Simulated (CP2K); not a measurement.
# CH4 (SMILES C): PM3

What is the vertical singlet–triplet gap of CH4 at PM3? 

Program for the calculation: CP2K 2026.2.

8 further runs of the same task are left out: 5 that didn't finish, 3 set aside as unsound or not needed.

**What is known from experiment.**

For the antisymmetric C–H stretch $\nu_3$ of CH$_4$, operando infrared (DRIFTS) spectra give $3016\ \mathrm{cm^{-1}}$ at 503 K for product gas over a Ni–Ga/SiO$_2$ catalyst [1]. The methane band followed over Pd/CeO$_2$ at 473 K in an electric field is at $3016.6\ \mathrm{cm^{-1}}$ [2]. Raman spectra of a natural gas mixture enclosed in fluorite, at room temperature, put $\nu_3$ at $3013\ \mathrm{cm^{-1}}$, as a weak, broad peak [3]; that breadth may account for the difference. The same spectra show the symmetric stretch $\nu_1$ at $2911\ \mathrm{cm^{-1}}$ and the overtone $2\nu_2$ at $3064\ \mathrm{cm^{-1}}$ [3]. This $\nu_1$ is a few wavenumbers below the usual value for dilute methane.

Anharmonicity decides the comparison for the stretches: it lowers them by roughly 4 % from their harmonic values, far more than the spread in $\nu_3$.

The bend $\nu_2$ appears near $1535\ \mathrm{cm^{-1}}$ in coherent Raman spectra at room temperature and atmospheric pressure. This is the centre of an unresolved Q branch, which moves by about $5\ \mathrm{cm^{-1}}$ either way with probe delay [6], so it tests a calculated bend only to within several wavenumbers.

The rotational constants come from high-resolution infrared spectra of deuterated species and need the matching isotopic masses. In the ground vibrational state, $B_0$ is $3.880\ \mathrm{cm^{-1}}$ for CH$_3$D and $3.278 \pm 0.001\ \mathrm{cm^{-1}}$ for CD$_3$H [4]. For CH$_2$D$_2$, $A_0$, $B_0$ and $C_0$ are 4.303, 3.504 and $3.049\ \mathrm{cm^{-1}}$ [5]. The upper state of its C-type band, tentatively assigned as $\nu_3+\nu_6$, has $A$, $B$ and $C$ of 4.255, 3.590 and $3.151\ \mathrm{cm^{-1}}$ [5]; these do not describe the ground-state structure.

At the carbon K-edge, X-ray absorption of neutral CH$_4$ is strongest at 288.0 eV, assigned to C1s→3p. A weak feature at 287.0 eV is assigned to C1s→3s, made visible by vibronic coupling, and C1s→3d absorption begins at 288.7 eV, where the higher $n$p structure ends [7]. A dipole calculation at the fixed tetrahedral geometry gives the 3s line no intensity, so only its energy can be compared, and the measured peak includes vibrational excitation on top of the electronic transition.

Sources

[1] "Structure and Role of a Ga-Promoter in Ni-Based Catalysts for the Selective Hydrogenation of CO2 to Methanol" (2024, doi:10.1021/jacsau.3c00677)
[2] "Surface Protonics Promotes Catalysis" (2016, doi:10.1038/srep38007)
[3] "Phase transitions in natural C-O-H-N-S fluid inclusions - implications for gas mixtures and the behavior of solid H2S at low temperatures" (2021, doi:10.1038/s41467-021-27269-6)
[4] "Some Vibrational-Rotational Bands of Deuterated Methanes" (1959, doi:10.6028/jres.063A.007)
[5] "Analysis of Two Infrared Bands of CH2D2" (1963, doi:10.6028/jres.067A.004)
[6] "The ro-vibrational $\nu_2$ mode spectrum of methane investigated by ultrabroadband coherent Raman spectroscopy" (2023, arXiv:2307.12740)
[7] "Few-femtosecond electronic and structural rearrangements of CH$_4^+$ driven by the Jahn-Teller effect" (2023, arXiv:2311.14013)

This is context; the session makes no direct comparison.

## (1) The structure to begin with

CH4: 5 atoms, total charge 0, spin state singlet. SMILES: `C`. The shape is that of a PBE0-D4/def2-TZVP optimisation.

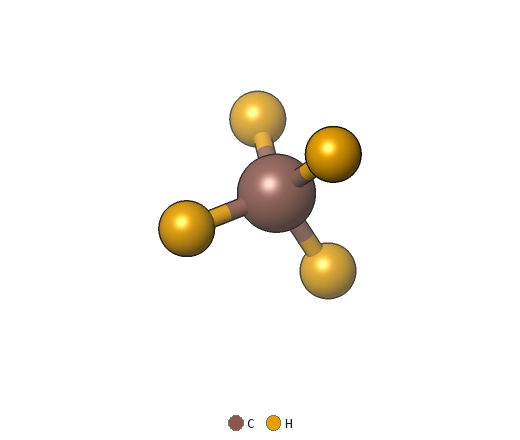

Viewed from a chosen angle; carbon brown, hydrogen amber.

## (2) A single-point energy at PM3

Contents of molecule.pdb:

```
HETATM    1 C    MOL A   1       0.000   0.000   0.000  1.00  0.00           C
HETATM    2 H    MOL A   1       0.159  -0.243   1.050  1.00  0.00           H
HETATM    3 H    MOL A   1      -1.007   0.395  -0.133  1.00  0.00           H
HETATM    4 H    MOL A   1       0.120  -0.900  -0.603  1.00  0.00           H
HETATM    5 H    MOL A   1       0.728   0.747  -0.314  1.00  0.00           H
END
```

Contents of run.inp:

```
&GLOBAL
  PROJECT run
  RUN_TYPE ENERGY
  PRINT_LEVEL MEDIUM
&END GLOBAL

&FORCE_EVAL
  METHOD Quickstep
  &DFT
    ! Quickstep
    &QS
      METHOD PM3
      EPS_DEFAULT 1.0E-10
      &SE
        &COULOMB
          CUTOFF [angstrom] 50
          RC_RANGE [angstrom] 0
        &END COULOMB
        &EXCHANGE
          CUTOFF [angstrom] 50
          RC_RANGE [angstrom] 0
        &END EXCHANGE
      &END SE
    &END QS
    ! no periodic images
    &POISSON
      PERIODIC NONE
      POISSON_SOLVER ANALYTIC
    &END POISSON
    ! SCF settings
    &SCF
      SCF_GUESS ATOMIC
      EPS_SCF 1.0E-07
      MAX_SCF 150
      ADDED_MOS 2
      &DIAGONALIZATION
        ALGORITHM STANDARD
      &END DIAGONALIZATION
      &MIXING
        METHOD DIRECT_P_MIXING
        ALPHA 0.4
      &END MIXING
    &END SCF
    &PRINT
      &MOMENTS
        PERIODIC F
        REFERENCE COM
        MAX_MOMENT 1
      &END MOMENTS
      &MO ON
        ENERGIES T
        OCCUPATION_NUMBERS T
        NDIGITS 6
        &EACH
          QS_SCF 0
        &END EACH
        ADD_LAST NUMERIC
      &END MO
      &HIRSHFELD OFF
      &END HIRSHFELD
    &END PRINT
  &END DFT
  ! structure
  &SUBSYS
    &CELL
      ABC 11.7 11.6 11.7
      PERIODIC NONE
    &END CELL
    &TOPOLOGY
      COORD_FILE_NAME molecule.pdb
      COORD_FILE_FORMAT PDB
      CONN_FILE_FORMAT OFF
      &CENTER_COORDINATES
      &END CENTER_COORDINATES
    &END TOPOLOGY
  &END SUBSYS
&END FORCE_EVAL
```

Run with:

```console
OMP_NUM_THREADS=1 cp2k.psmp -i run.inp > run.out 2>&1
```

The log of the run:

```text
CP2K| version string:                                       CP2K version 2026.2
[...]
 GLOBAL| Method name                                                        CP2K
[...]
 GLOBAL| Run type                                                         ENERGY
[...]
                             - Atoms:                                          5
[...]
                             - Spherical basis functions:                      8
[...]
 Number of electrons:                                                          8
[...]
     1 P_Mix/Diag. 0.40E+00    0.0     0.83465091        -4.2219818378 -4.22E+00
[...]
    13 DIIS/Diag.  0.35E-07    0.0     0.00000003        -6.6345346422 -4.71E-14
  *** SCF run converged in    13 steps ***
  Core-core repulsion energy [eV]:                            204.01942476113021
  Core Hamiltonian energy [eV]:                              -253.87087952693440
  Two-electron integral energy [eV]:                         -261.36682818356098
  Electronic energy [eV]:                                    -384.55429361871489
  Total energy [eV]:                                         -180.53486885758468
  Atomic reference energy [eV]:                               179.97111770662818
  Heat of formation [kcal/mol]:                               -13.00041141194032
[...]
 SE_DIPOLE| Moment [Debye]         -0.00003032       0.00004709      -0.00002395
 SE_DIPOLE| Derivative [a.u.]       0.00000000       0.00000000       0.00000000
 ENERGY| Total FORCE_EVAL ( QS ) energy [hartree]             -6.634534642165459
[...]
```

Run time: 0.2 s. Hardware: 1 thread of Arm Neoverse V1, shared host.

## (3) The triplet

molecule.pdb is that of step 2.

Edit run.inp of step 2 so:

```diff
@@ -1,3 +1,3 @@
 &GLOBAL
-  PROJECT run
+  PROJECT_NAME run
   RUN_TYPE ENERGY
@@ -7,5 +7,6 @@
 &FORCE_EVAL
-  METHOD Quickstep
+  METHOD QUICKSTEP
   &DFT
-    ! Quickstep
+    MULTIPLICITY 3
+    UKS T
     &QS
@@ -24,3 +25,2 @@
     &END QS
-    ! no periodic images
     &POISSON
@@ -29,3 +29,2 @@
     &END POISSON
-    ! SCF settings
     &SCF
@@ -62,3 +61,2 @@
   &END DFT
-  ! structure
   &SUBSYS
```

Run with:

```console
OMP_NUM_THREADS=1 cp2k.psmp -i run.inp -o run.out
```

The log of the run:

```text
CP2K| version string:                                       CP2K version 2026.2
[...]
 GLOBAL| Method name                                                        CP2K
[...]
 GLOBAL| Run type                                                         ENERGY
[...]
                             - Atoms:                                          5
[...]
                             - Spherical basis functions:                      8
[...]
 Number of electrons:                                                          5
[...]
     1 P_Mix/Diag. 0.40E+00    0.0     0.49999982        -4.2219818378 -4.22E+00
[...]
    28 DIIS/Diag.  0.71E-07    0.0     0.00000004        -6.3866365261 -1.47E-13
  *** SCF run converged in    28 steps ***
  Core-core repulsion energy [eV]:                            204.01942476113021
  Core Hamiltonian energy [eV]:                              -245.26062871551051
  Two-electron integral energy [eV]:                         -265.09602822135764
  Electronic energy [eV]:                                    -377.80864282618933
  Total energy [eV]:                                         -173.78921806505909
  Atomic reference energy [eV]:                               179.97111770662818
  Heat of formation [kcal/mol]:                               142.55800367124729
[...]
 SE_DIPOLE| Moment [Debye]          0.12049849      -0.90712016      -0.60822319
 SE_DIPOLE| Derivative [a.u.]       0.00000000       0.00000000       0.00000000
 ENERGY| Total FORCE_EVAL ( QS ) energy [hartree]             -6.386636526138542
[...]
```

It took 0.24 s on 1 thread of Arm Neoverse V1, shared host.

## (4) What came out

Level: PM3.

| quantity | value |
| --- | --- |
| singlet: total energy | -6.63453 Eh |
| singlet: dipole moment | 0.00 D |
| singlet: HOMO energy | -13.63 eV |
| singlet: LUMO energy | 4.23 eV |
| singlet: HOMO–LUMO gap | 17.86 eV |
| singlet: heat of formation | -13.0 kcal/mol |
| triplet: total energy | -6.38664 Eh |
| triplet: dipole moment | 1.10 D |
| triplet: HOMO energy (highest over α and β) | -7.17 eV |
| triplet: LUMO energy (lowest over α and β) | -2.42 eV |
| triplet: heat of formation | 142.6 kcal/mol |
| vertical energy of the triplet above the singlet | 6.746 eV |

In words: At this shape the triplet lies 6.75 eV (156 kcal/mol) above the singlet.
